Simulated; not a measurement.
# Electronic density of states of CdI₂

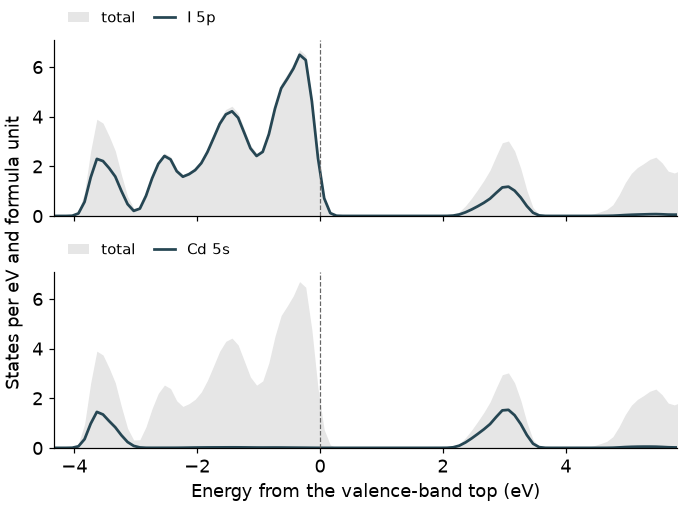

CdI₂ (space group P3̄m1, No. 164), a = 4.289 Å and c = 21.847 Å. Calculated with the PBEsol functional (a plane-wave cutoff of 420 eV and 6 × 6 × 2 k-points); the density of states was taken on 12 × 12 × 2 k-points. The curves are smoothed (Gaussian, σ = 0.1 eV). Zero is the top of the valence band. Much of the empty weight without a curve is what the projection leaves unassigned; the run counts them as Cd 5p, though other empty shells have a part in them.

The uppermost 1 eV of the filled states is nearly all I 5p (97 %). A gap of 2.2 eV follows; the lowest empty states (up to 1.5 eV above the edge) are a mix of Cd 5s (51 %) and I 5p (38 %). The highest peak of filled states in the plot, at about −0.3 eV, is almost purely I 5p (97 %).

PBEsol as a rule gives too small a gap. Spin–orbit coupling is left out; with I it would split and shift some states.

Cost of the run (SCF, fields at the nuclei and DOS, PBEsol, CdI2, 9 atoms, k-mesh 6×6×2, cutoff 420 eV, dense mesh 12×12×2): 61 s of wall time on 2 threads of Intel Xeon Platinum 8375C at 2.90GHz (Ice Lake), shared host.
